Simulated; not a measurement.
# The substitutional impurity Hf_Si in SiC (F-43m) at charge +1

Wanted: the geometry of Hf_Si at charge +1 in SiC (F-43m), and the states that it brings. We take a cell of 54 host atoms with 1 Si taken out and 1 Hf put in.

Main program and level: unnamed code; plane-wave PAW DFT, r2SCAN; relaxation and single points of a defect supercell at fixed charge in a uniform background.

**1. Set-up**

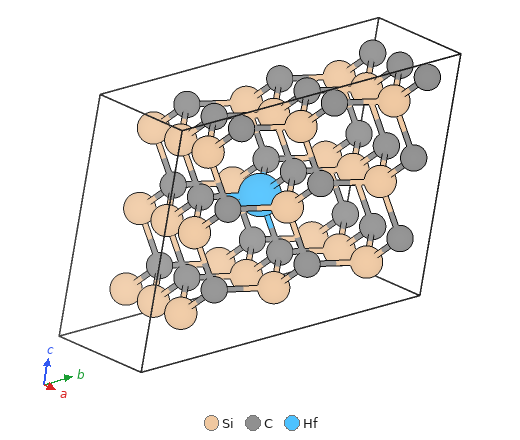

The cell as given, slightly off an axis (silicon light orange, carbon grey, hafnium blue).

The cell holds 54 atoms: 26 Si, 27 C and 1 Hf. Cell: a = 9.242 Å, b = 9.242 Å, c = 9.242 Å, α = 60.0°, β = 60.0°, γ = 60.0°. It derives from SiC (space group F-43m). Nearest the centre at fractional (0.333, 0.667, 0.667): Hf35 at 0.00 Å, C30 at 1.89 Å, C34 at 1.89 Å, C36 at 1.89 Å, C18 at 1.89 Å, Si25 at 3.08 Å, Si23 at 3.08 Å, Si13 at 3.08 Å. The cell carries charge +1.

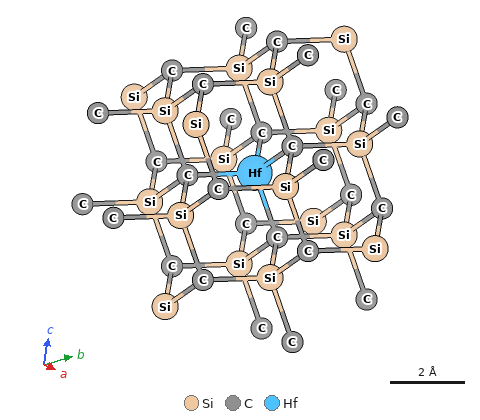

The atoms within 5 Å of the centre.

Structure file:

```xyz
54
Lattice="0.0000 6.5349 6.5349 6.5349 0.0000 6.5349 6.5349 6.5349 0.0000" Properties=species:S:1:pos:R:3 pbc="T T T"
Si    0.0000    0.0000    0.0000
C     1.0891    1.0891    1.0891
Si    2.1783    2.1783    0.0000
C     3.2674    3.2674    1.0891
Si    4.3566    4.3566    0.0000
C     5.4457    5.4457    1.0891
Si    2.1783    0.0000    2.1783
C     3.2674    1.0891    3.2674
Si    4.3566    2.1783    2.1783
C     5.4457    3.2674    3.2674
Si    6.5349    4.3566    2.1783
C     7.6240    5.4457    3.2674
Si    4.3566    0.0000    4.3566
C     5.4457    1.0891    5.4457
Si    6.5349    2.1783    4.3566
C     7.6240    3.2674    5.4457
Si    8.7132    4.3566    4.3566
C     9.8023    5.4457    5.4457
Si    0.0000    2.1783    2.1783
C     1.0891    3.2674    3.2674
Si    2.1783    4.3566    2.1783
C     3.2674    5.4457    3.2674
Si    4.3566    6.5349    2.1783
C     5.4457    7.6240    3.2674
Si    2.1783    2.1783    4.3566
C     3.2674    3.2674    5.4457
Si    4.3566    4.3566    4.3566
C     5.4457    5.4457    5.4457
Si    6.5349    6.5349    4.3566
C     7.6240    7.6240    5.4457
Si    4.3566    2.1783    6.5349
C     5.4457    3.2674    7.6240
Si    6.5349    4.3566    6.5349
C     7.6240    5.4457    7.6240
Hf    8.7132    6.5349    6.5349
C     9.8023    7.6240    7.6240
Si    0.0000    4.3566    4.3566
C     1.0891    5.4457    5.4457
Si    2.1783    6.5349    4.3566
C     3.2674    7.6240    5.4457
Si    4.3566    8.7132    4.3566
C     5.4457    9.8023    5.4457
Si    2.1783    4.3566    6.5349
C     3.2674    5.4457    7.6240
Si    4.3566    6.5349    6.5349
C     5.4457    7.6240    7.6240
Si    6.5349    8.7132    6.5349
C     7.6240    9.8023    7.6240
Si    4.3566    4.3566    8.7132
C     5.4457    5.4457    9.8023
Si    6.5349    6.5349    8.7132
C     7.6240    7.6240    9.8023
Si    8.7132    8.7132    8.7132
C     9.8023    9.8023    9.8023
```

Known beforehand: the electronic dielectric constant, 7.06, and the static one, 10.43, computed on the host (DFPT, PBEsol, on the r2SCAN cell), and a cell off the functional's own equilibrium shifts the ionic part.

The cell's shortest repeat is 9.2 Å.

The run is spin-polarised, with the moment locked to 1 μB.

**2. Relaxing the atoms, r2SCAN**

Random displacements of about 0.05 Å break the site symmetry at the start, so that the relaxation can reach a distorted minimum if there is one. Forces are taken on a 2×2×2 shifted mesh. The cell holds 1 electron fewer than the neutral one, with a uniform background that keeps it neutral on the whole. The electron count is odd, so at least one spin is unpaired; this run locks the moment at 1 μB.

File qp1_M1.relax/input.yaml:

```yaml
crystal:
  lattice:
    - [0.0, 2.17829624, 2.17829624]
    - [2.17829624, 0.0, 2.17829624]
    - [2.17829624, 2.17829624, 0.0]
  atoms:
    - { symbol: Si, position: [0.0, 0.0, 0.0] }
    - { symbol: C, position: [0.25, 0.25, 0.25] }
  supercell: [3, 3, 3]
  defects: [{ substitution: { at: 34, symbol: Hf } }]
total_charge: 1
basis:
  ecutwfc: 500
  xc_grid: 2
hamiltonian:
  xc: r2scan
  pseudopotentials: { kind: paw, paw: { folder: soft_1 } }
kpoints:
  mp_grid: { grid: [2, 2, 2], shift: [0.5, 0.5, 0.5] }
magnetization:
  spin_polarized: true
  initial_magnetization: 1
  spin_locking: { lock_magnetization: hard }
scf:
  occupations: { method: fixed }
  max_iter: 80
output:
  forces: true
  charged_corrections: { epsilon: 7.06, static_epsilon: 10.43 }
relax:
  f_tol: 0.02
  max_steps: 80
  random_displacement: { amplitude: 0.05, seed: 7262 }
checkpoint:
  write: "../qp1_M1.relax.run"
  compress: false
  write_wavefunctions: true
  write_every: 100000
```

Launch:

```console
dft run input.yaml --threads 4 --pin off --max-ram 7536MiB --backend cpu --events-out ev --progress --plain --runs-dir out
```

Numbers of over 12 decimals in the logs are rounded to 6 here.

Log:

```text
[... repeated set-up lines and file paths are left out, and long positions are rounded to six places ...]
Warning: This run holds its total moment fixed (magnetization.spin_locking.lock_magnetization: hard) and mixes its density by anderson or broyden (scf.mixing.algorithm, typed or taken by auto). [...]
Engine: dft, aarch64-unknown-linux-gnu
Pseudopotentials: kind: paw
Pseudopotential: Si, paw, valence charge 4, recommended cutoff 500 eV (meta_gga), soft_1/Si.paw
Pseudopotential: C, paw, valence charge 4, recommended cutoff 500 eV (meta_gga), soft_1/C.paw
Pseudopotential: Hf, paw, valence charge 26, recommended cutoff 500 eV (meta_gga), soft_1/Hf.paw
Functional definition: r2SCAN
  parameter k0 = 0.174
  parameter k1 = 0.065
  parameter a1 = 4.9479
  exchange = r2scan_x(k0 = k0, k1 = k1, a1 = a1)
  correlation = r2scan_c
Crystal: 54 atoms, lattice volume = 558.142 Å³
Basis set: ecut = 500 eV, 14163 PW (Γ), exchange–correlation on 144×144×144 points (8 copies of the dense FFT grid, shifted against one another)
Bands: 173, of which v1, the nominal top of the filled ones, is band 119 counted from 1 (118 counted from 0)
Symmetry: 1 space group operations
k-points: 4 of 8 (time reversal used)
Non-local potential: Si, projectors of the file, l = 0: 2, l = 1: 2, l = 2: 1
Non-local potential: C, projectors of the file, l = 0: 2, l = 1: 2, l = 2: 1
Non-local potential: Hf, projectors of the file, l = 0: 3, l = 1: 2, l = 2: 2, l = 3: 3
PAW form: soft (Blöchl's): semilocal exchange-correlation on the pseudo side does not see the compensation charge
PAW frozen core: Si, regenerated for the run's functional (the file was generated under x = pbe(κ = 0.804, μ = 0.219515), c = pbe(β = 0.066725))
PAW frozen core: C, regenerated for the run's functional (the file was generated under x = pbe(κ = 0.804, μ = 0.219515), c = pbe(β = 0.066725))
PAW frozen core: Hf, regenerated for the run's functional (the file was generated under x = pbe(κ = 0.804, μ = 0.219515), c = pbe(β = 0.066725))
PAW one-centre angular grid: Si, 302 points (default); XC on 160 Gauss nodes
PAW one-centre angular grid: C, 302 points (default); XC on 219 of its mesh's 2255 points in the sphere
PAW one-centre angular grid: Hf, 974 points (default); XC on 224 Gauss nodes
Initial density: superposition of atomic densities (chi_scale 0.1, normalization cell, long waves kept (reshape's long-wave potential 0.31 eV rms))
Starting moments: Σ|m| = 1 μB on 54 of 54 sites
Initial wavefunctions: pseudopotential atomic-orbital guess
Functional: x = r2scan, c = r2scan; τ floored in thin density (d = 2e-4 eV/Å³)
SCF iter   1: F=—  HF=-39216.751063 eV  |F-HF|=—  |Δ(HF+E_count)|=         —  Δρ=7.60e-2 (↑7.60e-2 ↓7.49e-2)  dr2=2.01e2  dr2_τ=4.11e0  dr2_m=1.83e-2  M=1.000 μB ∫|m|=1.006 μB  β_m=1.20  ethr=3.10e-3  ⟨swp⟩=4.0  Hψ=4666  notcnv=0  defer=416
preconditioner: auto → Resta (q_TF=auto, 2.365 Å⁻¹)  ε∞=3.8  [insulator: Δε(μ)=0.009 eV  Ē_g=14.182 eV  n_scr=136 (ndim 8)  ℏωp=23.8 eV  f_vac=0.000  ε∞_Penn≈3.8]
spin=Collinear: Resta preconditioning applied to the charge; magnetization (m = ρ↑ − ρ↓) channel mixes plain (no charge-response kernel on spin).
SCF iter   2: F=—  HF=-39177.398789 eV  |F-HF|=—  |Δ(HF+E_count)|=    3.94e1  Δρ=4.54e-2 (↑4.54e-2 ↓4.50e-2)  dr2=6.73e1  dr2_τ=2.21e-1  dr2_m=1.19e-3  M=1.000 μB ∫|m|=1.141 μB  β_m=1.20  ethr=3.10e-3  ⟨swp⟩=3.9  Hψ=2509  notcnv=0  defer=415  κ⁻¹=1.0e0(r=1)
SCF iter   3: F=—  HF=-39163.111073 eV  |F-HF|=—  |Δ(HF+E_count)|=    1.43e1  Δρ=1.61e-2 (↑1.60e-2 ↓1.61e-2)  dr2=4.20e0  dr2_τ=4.94e-2  dr2_m=2.28e-3  M=1.000 μB ∫|m|=1.255 μB  β_m=1.20  ethr=3.10e-3  ⟨swp⟩=3.9  Hψ=3168  notcnv=0  defer=410  κ⁻¹=5.9e-2(r=2)
SCF iter   4: F=—  HF=-39163.535182 eV  |F-HF|=—  |Δ(HF+E_count)|=   4.24e-1  Δρ=1.12e-2 (↑1.11e-2 ↓1.12e-2)  dr2=1.68e0  dr2_τ=8.91e-3  dr2_m=1.50e-3  M=1.000 μB ∫|m|=1.192 μB  β_m=1.20  ethr=1.77e-3  ⟨swp⟩=2.6  Hψ=1823  notcnv=0  defer=419  κ⁻¹=3.0e-3(r=3)
SCF iter   5: F=—  HF=-39163.846589 eV  |F-HF|=—  |Δ(HF+E_count)|=   3.11e-1  Δρ=3.31e-3 (↑2.88e-3 ↓3.31e-3)  dr2=2.08e-1  dr2_τ=3.60e-3  dr2_m=8.03e-3  M=1.000 μB ∫|m|=1.119 μB  β_m=1.20  ethr=7.10e-4  ⟨swp⟩=2.2  Hψ=1973  notcnv=0  defer=417  κ⁻¹=1.3e-3(r=4)
SCF iter   6: F=—  HF=-39163.870452 eV  |F-HF|=—  |Δ(HF+E_count)|=   2.39e-2  Δρ=1.46e-3 (↑1.27e-3 ↓1.46e-3)  dr2=3.97e-2  dr2_τ=3.36e-4  dr2_m=4.07e-4  M=1.000 μB ∫|m|=1.127 μB  β_m=1.20  ethr=8.79e-5  ⟨swp⟩=2.2  Hψ=2303  notcnv=0  defer=420  κ⁻¹=2.3e-4(r=5)
SCF iter   7: F=—  HF=-39163.866636 eV  |F-HF|=—  |Δ(HF+E_count)|=   3.82e-3  Δρ=8.03e-4 (↑8.03e-4 ↓7.66e-4)  dr2=9.37e-3  dr2_τ=7.62e-5  dr2_m=6.09e-5  M=1.000 μB ∫|m|=1.142 μB  β_m=1.20  ethr=1.67e-5  ⟨swp⟩=2.6  Hψ=1720  notcnv=0  defer=420  κ⁻¹=4.9e-5(r=6)
SCF iter   8: F=—  HF=-39163.865557 eV  |F-HF|=—  |Δ(HF+E_count)|=   1.08e-3  Δρ=3.85e-4 (↑3.40e-4 ↓3.85e-4)  dr2=1.71e-3  dr2_τ=1.55e-5  dr2_m=2.77e-5  M=1.000 μB ∫|m|=1.147 μB  β_m=1.20  ethr=3.95e-6  ⟨swp⟩=2.0  Hψ=2058  notcnv=0  defer=420  κ⁻¹=9.9e-6(r=7)
SCF iter   9: F=—  HF=-39163.865894 eV  |F-HF|=—  |Δ(HF+E_count)|=   3.37e-4  Δρ=1.54e-4 (↑1.54e-4 ↓1.51e-4)  dr2=3.32e-4  dr2_τ=2.36e-6  dr2_m=2.04e-6  M=1.000 μB ∫|m|=1.144 μB  β_m=1.20  ethr=7.22e-7  ⟨swp⟩=2.0  Hψ=1947  notcnv=0  defer=420  κ⁻¹=1.7e-6(r=8)
SCF iter  10: F=—  HF=-39163.866106 eV  |F-HF|=—  |Δ(HF+E_count)|=   2.12e-4  Δρ=8.23e-5 (↑8.23e-5 ↓7.78e-5)  dr2=1.07e-4  dr2_τ=7.62e-7  dr2_m=2.72e-7  M=1.000 μB ∫|m|=1.144 μB  β_m=1.20  ethr=1.40e-7  ⟨swp⟩=2.5  Hψ=1945  notcnv=0  defer=420  κ⁻¹=5.7e-7(r=8)
SCF iter  11: F=—  HF=-39163.866156 eV  |F-HF|=—  |Δ(HF+E_count)|=   4.96e-5  Δρ=3.93e-5 (↑3.63e-5 ↓3.93e-5)  dr2=1.51e-5  dr2_τ=2.73e-7  dr2_m=1.42e-6  M=1.000 μB ∫|m|=1.144 μB  β_m=1.20  ethr=4.51e-8  ⟨swp⟩=2.0  Hψ=1945  notcnv=0  defer=420  κ⁻¹=3.1e-6(r=8)
SCF iter  12: F=—  HF=-39163.866159 eV  |F-HF|=—  |Δ(HF+E_count)|=   3.14e-6  Δρ=1.66e-5 (↑1.66e-5 ↓1.62e-5)  dr2=4.27e-6  dr2_τ=3.43e-8  dr2_m=2.59e-8  M=1.000 μB ∫|m|=1.144 μB  β_m=1.20  ethr=4.22e-9  ⟨swp⟩=4.0  Hψ=3926  notcnv=0  κ⁻¹=1.5e-6(r=8)
SCF iter  13: F=—  HF=-39163.866159 eV  |F-HF|=—  |Δ(HF+E_count)|=   1.94e-7  Δρ=6.71e-6 (↑5.47e-6 ↓6.71e-6)  dr2=5.46e-7  dr2_τ=1.07e-8  dr2_m=3.03e-8  M=1.000 μB ∫|m|=1.144 μB  β_m=1.20  ethr=1.80e-9  ⟨swp⟩=3.0  Hψ=3304  notcnv=0  κ⁻¹=4.7e-6(r=8)
SCF iter  14: F=-39163.866160 eV  HF=-39163.866160 eV  |F-HF|=1.42e-7  |Δ(HF+E_count)|=   2.01e-7  Δρ=2.49e-6 (↑2.27e-6 ↓2.49e-6)  dr2=1.02e-7  dr2_τ=9.68e-10  dr2_m=3.49e-9  M=1.000 μB ∫|m|=1.144 μB  ethr=2.31e-10  ⟨swp⟩=3.0  Hψ=2978  notcnv=0
SCF 1 converged in 14 iterations: F = -39163.866160 eV  dr2 = 1.02e-7
[...]
SCF iter   5: F=—  HF=-39168.418852 eV  |F-HF|=—  |Δ(HF+E_count)|=   2.62e-4  Δρ=2.15e-5 (↑2.14e-5 ↓2.15e-5)  dr2=5.47e-6  dr2_τ=5.53e-8  dr2_m=7.47e-8  M=1.000 μB ∫|m|=1.143 μB  β_m=1.20  ethr=1.41e-8  ⟨swp⟩=2.0  Hψ=1957  notcnv=0  defer=391  κ⁻¹=7.5e-4(r=4)
SCF iter   6: F=—  HF=-39168.418854 eV  |F-HF|=—  |Δ(HF+E_count)|=   1.47e-6  Δρ=8.81e-6 (↑8.81e-6 ↓8.60e-6)  dr2=1.09e-6  dr2_τ=9.08e-9  dr2_m=7.38e-9  M=1.000 μB ∫|m|=1.143 μB  β_m=1.20  ethr=2.31e-9  ⟨swp⟩=2.0  Hψ=1955  notcnv=0  defer=394  κ⁻¹=1.8e-4(r=5)
SCF iter   7: F=—  HF=-39168.418854 eV  |F-HF|=—  |Δ(HF+E_count)|=   8.89e-8  Δρ=3.30e-6 (↑3.19e-6 ↓3.30e-6)  dr2=1.33e-7  dr2_τ=1.82e-9  dr2_m=3.82e-9  M=1.000 μB ∫|m|=1.143 μB  β_m=1.20  ethr=4.59e-10  ⟨swp⟩=2.0  Hψ=1953  notcnv=0  defer=394  κ⁻¹=6.7e-5(r=6)
SCF iter   8: F=—  HF=-39168.418854 eV  |F-HF|=—  |Δ(HF+E_count)|=   4.75e-8  Δρ=2.18e-6 (↑2.10e-6 ↓2.18e-6)  dr2=5.73e-8  dr2_τ=5.29e-10  dr2_m=4.86e-10  M=1.000 μB ∫|m|=1.143 μB  β_m=1.20  ethr=4.22e-11  ⟨swp⟩=4.0  Hψ=3407  notcnv=0  κ⁻¹=9.2e-6(r=7)
SCF iter   9: F=—  HF=-39168.418854 eV  |F-HF|=—  |Δ(HF+E_count)|=   3.73e-8  Δρ=1.08e-6 (↑1.01e-6 ↓1.08e-6)  dr2=1.13e-8  dr2_τ=1.33e-10  dr2_m=3.04e-10  M=1.000 μB ∫|m|=1.143 μB  β_m=1.20  ethr=2.42e-11  ⟨swp⟩=4.0  Hψ=3391  notcnv=0  κ⁻¹=2.1e-6(r=8)
SCF iter  10: F=-39168.418854 eV  HF=-39168.418854 eV  |F-HF|=1.27e-9  |Δ(HF+E_count)|=   9.21e-9  Δρ=5.64e-7 (↑5.64e-7 ↓5.61e-7)  dr2=3.67e-9  dr2_τ=3.39e-11  dr2_m=3.75e-11  M=1.000 μB ∫|m|=1.143 μB  ethr=4.77e-12  ⟨swp⟩=3.0  Hψ=2965  notcnv=0
SCF 6 converged in 10 iterations: F = -39168.418854 eV  dr2 = 3.67e-9
relax step   6: F+E_penalty+E_count = -39168.41885409 eV  Δ(F+E_penalty+E_count) = -9.395e-4 eV  max|allowed force component| = 1.393e-2 eV/Å  Δτ_max = 0.0072 Å  (10 SCF iters, accepted)
NSCF: frozen V_eff on 4 k-points
the band table was solved once a step of the walk had ended and its energy, with any forces and stress, was formed, with the checks that follow a solve (7779 applications of the Hamiltonian). They found nothing against the state; [...]
iter 1 solved again at ethr=1.55e-12 eV; its pass at ethr=3.10e-3 eV (dr2=3.67e-9 eV) is discarded
SCF iter   1: F=—  HF=-39168.418854 eV  |F-HF|=—  |Δ(HF+E_count)|=         —  Δρ=5.63e-7 (↑5.63e-7 ↓5.60e-7)  dr2=3.66e-9  dr2_τ=3.38e-11  dr2_m=3.74e-11  M=1.000 μB ∫|m|=1.143 μB  β_m=1.20  ethr=1.55e-12  ⟨swp⟩=2.1  Hψ=4621  notcnv=0
SCF iter   2: F=-39168.418854 eV  HF=-39168.418854 eV  |F-HF|=9.75e-10  |Δ(HF+E_count)|=  8.59e-10  Δρ=4.06e-7 (↑4.01e-7 ↓4.06e-7)  dr2=1.82e-9  dr2_τ=1.43e-11  dr2_m=1.57e-12  M=1.000 μB ∫|m|=1.143 μB  ethr=1.54e-12  ⟨swp⟩=2.0  Hψ=2364  notcnv=0
SCF 7 converged in 2 iterations: F = -39168.418854 eV  dr2 = 1.82e-9
NSCF: frozen V_eff on 4 k-points
the band table was solved once a step of the walk had ended and its energy, with any forces and stress, was formed, with the checks that follow a solve (5065 applications of the Hamiltonian). They found nothing against the state; [...]
SCF converged after 2 iterations
Stability not checked: this state was not tested for a lower state beside it, because the mixer in use, unlike msr1, does not test its closes by its own steps (another_mixer; see scf.mixing.algorithm and scf.lower_state_search)
Magnetization: 1.0000 μB (119.0000 up, 118.0000 down)
Absolute magnetization: 1.1452 μB (∫|ρ↑−ρ↓|, with the PAW one-centre terms)
Spin contamination: 0.0018 ħ² per cell (⟨S²⟩ above its minimum at these occupations)
Per-site moments (μB) at R_I (Å): [(0.000144686, 0.777415), (0.017242, 0.777415), (0.000327698, 0.777633), [... 51 left out ...]
Free energy (F): -39168.418854 eV
Harris-Foulkes:  -39168.418854 eV  (|F-HF|=9.75e-10)
Internal energy: -39168.418854 eV  (E = F + TS)
E sigma→0 (E₀):  -39168.418854 eV
Fermi energy:    9.714972 (↑ 9.657993, ↓ 9.714972) eV
--- Per-component energies (eV) ---
  E_band       = 556.878612
  E_kinetic    = 3980.848119
  E_local      = -12419.103962  (includes V_loc(G=0)·N_el)
  E_nonlocal   = 1224.222068
  E_hartree    = 5668.335433
  E_xc         = -2933.162275
  E_vxc        = -3403.536098  (∫ρ·V_xc dr)
  E_paw        = -23943.059111  (= ΣΔE_a)
  E_vpaw       = -321.723062  (= ΣTr[D̂ρ^β])
  E_aug_tail   = 0.000464  (compensation charges beyond the density's cutoff)
  E_vtau       = 159.499747  (kinetic-family band-sum trace: ∫τ·v_τ [+ j·A + Jᵃ·Aᵃ] dr)
  E_ewald      = -10744.164990
  E_core_change = -2.334601  (= ΣΔE_core)
  E_smearing   = -0.000000  (= −TS)
  E_closure    = 0.000000  (closes the sum)
  E_deformation_potential = 18.650415  (in the stress; not in F)
  Σ components = -39168.418854   (vs F -39168.418854, Δ=0.00e0)
--- Forces (eV/Å), atoms counted from 1 ---
  atom   1  Si     0.00045077    -0.00447053     0.00384604
  atom   2  C      0.00282433     0.00404112     0.00064673
  [... 2 atoms left out ...]
  atom   5  Si    -0.00097804    -0.00052544     0.01346801
  [... 7 atoms left out ...]
  atom  13  Si    -0.00291185     0.00569505     0.00497147
  [... 4 atoms left out ...]
  atom  18  C      0.00687814     0.00506531    -0.00272775
  [... 4 atoms left out ...]
  atom  23  Si    -0.00267684    -0.01207252     0.00926382
  [... 6 atoms left out ...]
  atom  30  C      0.00526090     0.00109564     0.00125453
  atom  31  Si    -0.00009189     0.00589996    -0.00760488
  [... 2 atoms left out ...]
  atom  34  C      0.00360733     0.00515402     0.00248363
  atom  35  Hf    -0.00140636    -0.00181477     0.00333183
  atom  36  C     -0.00740949    -0.00494535    -0.00731919
  [... 16 atoms left out ...]
  atom  53  Si    -0.01398286    -0.00184733     0.00347579
  [... 1 atom left out ...]
  max |Σ_I F_I| component: 2.57e-3 eV/Å
--- Charged-cell corrections in eV (Makov–Payne, q = +1.000 e, ε = 10.430) ---
  F (periodic)     = -39168.418854  (uncorrected; the corrections below are reported, never added to it)
  E_corr1          = +0.242156  (monopole, q²α_M/2εL)
  F Makov-Payne    = -39168.176698  (F + E_corr1; no measured alignment; for a localised charge, not one spread in a band: unchecked)
  no potential alignment in this run, which stands beside a crystal: run the host's input off dft write-host-input, and read the two finished runs by dft place-levels (neither reads a slab, a wire or a sheet, whose cell leaves a vacuum)
--- Band table (eV; the first three rows and the last of 8) ---
  k-point 0 ↑: bands = ["-52.4256", "-20.6848", "-20.6806", "-20.6504", [... 165 left out ...] "18.4732", "18.6316", "18.6339", "18.7789"]
  k-point 1 ↑: bands = ["-52.4256", "-20.6848", "-20.6806", "-20.6504", [... 165 left out ...] "18.4868", "18.5038", "18.5512", "18.6252"]
  [... further k-points left out ...]
--- Relaxed structure (6 steps of the walk, 5 accepted, 0 SCFs on fresh bases) ---
  F+E_penalty+E_count = -39168.41885409 eV   max|allowed force component| = 1.393e-2 eV/Å
  atoms:
    - { symbol: Si, position: [-0.000252, 0.000114, 0.000648] }
    - { symbol: C, position: [0.083292, 0.083400, 0.083576] }
    [... 2 atoms left out ...]
    - { symbol: Si, position: [-0.003215, 0.003835, 0.667192] }
    [... 7 atoms left out ...]
    - { symbol: Si, position: [-0.003110, 0.666688, 0.004282] }
    [... 4 atoms left out ...]
    - { symbol: C, position: [0.056052, 0.759433, 0.759882] }
    [... 4 atoms left out ...]
    - { symbol: Si, position: [0.333245, 0.001391, 0.667289] }
    [... 6 atoms left out ...]
    - { symbol: C, position: [0.426297, 0.388312, 0.760415] }
    - { symbol: Si, position: [0.333197, 0.666795, 0.001793] }
    [... 2 atoms left out ...]
    - { symbol: C, position: [0.426785, 0.760454, 0.387424] }
    - { symbol: Hf, position: [0.331866, 0.664333, 0.663700] }
    - { symbol: C, position: [0.422639, 0.756088, 0.756347] }
    [... 16 atoms left out ...]
    - { symbol: Si, position: [0.667880, 0.666873, 0.667324] }
    [... 1 atom left out ...]
```

Run time: 7.7 min. Hardware: 4 threads of Arm Neoverse V1, shared host; peak memory 3.5 GiB.

(Part 1 of 2 ends here.)

[Logs are printed without paths, hosts, clocks, repeated set-up lines and the standing remarks that a program may print on its own settings, such as how far it seeks lower states.]

[Hosts, paths, dates, database ids (printed as entryN), source tags and the programs' standing remarks are cut or masked in the printed files.]

[A defect's name tells the site on which it was built; relaxed atoms can leave that site.]

[For some hosts the program warned that the k-mesh of the response run may be too coarse for force constants and the static dielectric constant; such warnings are not shown here.]
